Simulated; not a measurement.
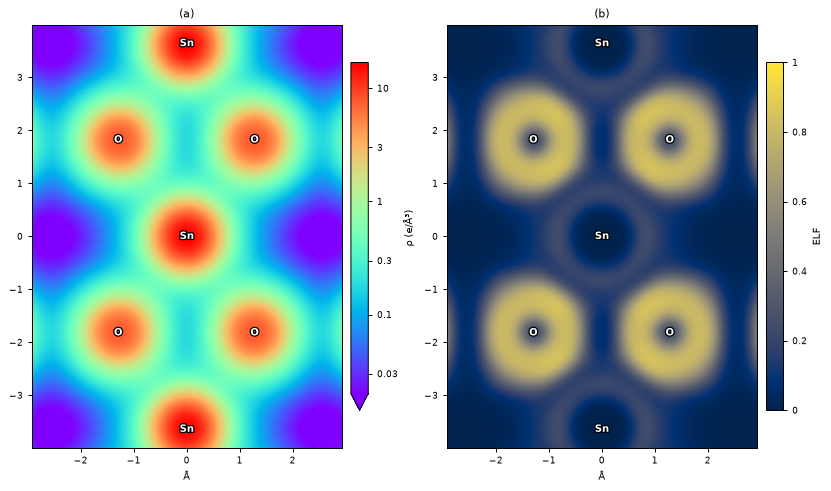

*SnO$_{2}$. (a) valence pseudo-density; (b) ELF on the (101) plane of the conventional cell.*

Space group Fm-3m; a structure from a database of computed crystals, not necessarily the ambient phase.

Level of theory: Kohn-Sham DFT of a periodic cell, PBE, built-in PAW.

The density is the valence pseudo-density of a PAW calculation; it isn't the true density close to the nuclei.

```
Sn O
1.0
     5.14830    0.00000    0.00000
     0.00000    5.14830    0.00000
     0.00000    0.00000    5.14830
Sn O
4 8
Direct
  0.00000 0.00000 0.00000
  0.50000 0.50000 0.00000
  0.50000 0.00000 0.50000
  0.00000 0.50000 0.50000
  0.75000 0.25000 0.25000
  0.25000 0.75000 0.25000
  0.25000 0.25000 0.75000
  0.75000 0.75000 0.75000
  0.25000 0.25000 0.25000
  0.75000 0.75000 0.25000
  0.75000 0.25000 0.75000
  0.25000 0.75000 0.75000
```

Q: Describe what can be read from this map.

A: The section cuts through Sn and O sites. Sn–O (2.23 Å): ρ at the midpoint is about 0.47 e/Å³; the ELF peaks at about 0.85 in the valence shell of O, 0.6 Å from its nucleus, and is about 0.25 at the midpoint: no shared electron pair shows on this line. Between the atoms the lowest density in this plane is 0.01 e/Å³.

Timing: the PBE single point behind this (3 atoms in its input) took 1.8 s on 2 threads of Intel Xeon Platinum 8259CL (Skylake/Cascade Lake), with a peak memory of 0.35 GiB. The command was `dft run input.yaml --threads 2 --pin off --max-ram 5632MiB --backend cpu --events-out ev --progress --plain --runs-dir out`. The host was shared with other jobs. The program was a development build.
